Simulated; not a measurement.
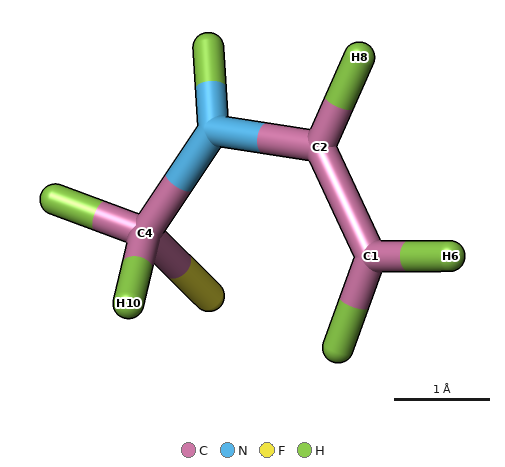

Fig. 1: The structure (stick view, seen at a tilt; atoms are numbered from 1 in the order of the input). Bond lengths as drawn: C–C 1.33 Å, C–F 1.40 Å, C–H 1.08 to 1.09 Å, C–N 1.39 to 1.40 Å and H–N 1.01 Å.

## Run report: C₃H₆FN, single-point calculation

C₃H₆FN, computed with RHF-CCSD(T), frozen core/def2-TZVPP.

The geometry comes from this level: PBE0-D4/def2-TZVP.

Input:
```yaml
crystal:
  periodic: [false, false, false]
  atoms:
    - {symbol: C, position_ang: [-1.126431, 1.175374, 0.062783]}
    - {symbol: C, position_ang: [-0.654013, 0.208914, 0.846171]}
    - {symbol: N, position_ang: [0.392358, -0.654071, 0.564619]}
    - {symbol: C, position_ang: [1.097985, -0.603445, -0.641089]}
    - {symbol: F, position_ang: [0.367219, -1.083045, -1.733143]}
    - {symbol: H, position_ang: [-1.895274, 1.835594, 0.438128]}
    - {symbol: H, position_ang: [-0.781779, 1.329695, -0.951651]}
    - {symbol: H, position_ang: [-1.067586, 0.061453, 1.839118]}
    - {symbol: H, position_ang: [0.379685, -1.538053, 1.043220]}
    - {symbol: H, position_ang: [1.358098, 0.431563, -0.875247]}
    - {symbol: H, position_ang: [1.994939, -1.221079, -0.572212]}
basis:
  gaussian: {orbitals: def2-TZVPP}
correlation: {method: ccsd_t}
```

Hardware: 4 threads of Arm Neoverse V2, 23 GiB of memory available, shared host.

Command:
```bash
dft run in.yaml --threads 4 --pin off --events-out ev --progress --plain --max-ram 10444MiB
```

The program's output:
```
Functional definition: HF
  name "HF"
  cite "Fock, Z. Phys. 61, 126 (1930) doi:10.1007/BF01340294"
  parent pbe
  exchange = exact_x
  correlation = 0
1440 factors; integrals over basis functions are off by at most 1.1e-3 eV
mean field evaluation 1: about -7372.4855 eV, gradient 3.8e1 eV
mean field evaluation 2: about -7372.7354 eV, gradient 3.8e1 eV
mean field evaluation 4: about -7376.1067 eV, gradient 4.1e0 eV
mean field evaluation 8: about -7376.1580 eV, gradient 2.7e-1 eV
mean field evaluation 16: about -7372.4855 eV, gradient 3.8e1 eV
mean field -7376.15838030 eV, -271.0688207361 hartree, gradient 2.3e-6 eV, S^2 0.000000; 0 other end points of the search recorded, 0 dependent functions left out
5 core orbitals not correlated: weight in the atoms' cores, before any rotation towards them, 1.000 or more for the frozen orbitals, at most 0.000 for the correlated occupied ones
reference -7376.15838030 eV, -271.0688207361 hartree; 15, 15 occupied and 219, 219 virtual orbitals, 1440 factors
second order -25.95843914 eV of doubles, -0.00000000 eV of singles
cycle   1  -26.10641892 eV  change   -1.5e-1 eV  update   1.0e-1
cycle   2  -26.69700233 eV  change   -5.9e-1 eV  update   3.1e-2
cycle   3  -26.83275060 eV  change   -1.4e-1 eV  update   1.6e-2
cycle   4  -26.82059617 eV  change    1.2e-2 eV  update   3.9e-3
cycle   5  -26.81958392 eV  change    1.0e-3 eV  update   1.7e-3
cycle   6  -26.82046876 eV  change   -8.8e-4 eV  update   5.1e-4
cycle   7  -26.82019115 eV  change    2.8e-4 eV  update   1.8e-4
cycle   8  -26.82007683 eV  change    1.1e-4 eV  update   6.9e-5
cycle   9  -26.82009473 eV  change   -1.8e-5 eV  update   3.1e-5
perturbative correction -1.05791405 eV, -0.0388776242 hartree
Total energy: -7404.03638908 eV, -272.0933186625 hartree
```

Key numbers:

| quantity | value |
| --- | --- |
| outcome | converged |
| total energy | −7404.0364 eV |
| mean-field energy | −7376.1584 eV |
| CCSD correlation | −26.8201 eV |
| (T) correction | −1.0579 eV |
| T1 diagnostic | 0.012 |
| SCF solution under orbital rotations | stable |
| wall time | 1.9 min (CPU time 7.4 min) |
| peak memory | 4.9 GiB |
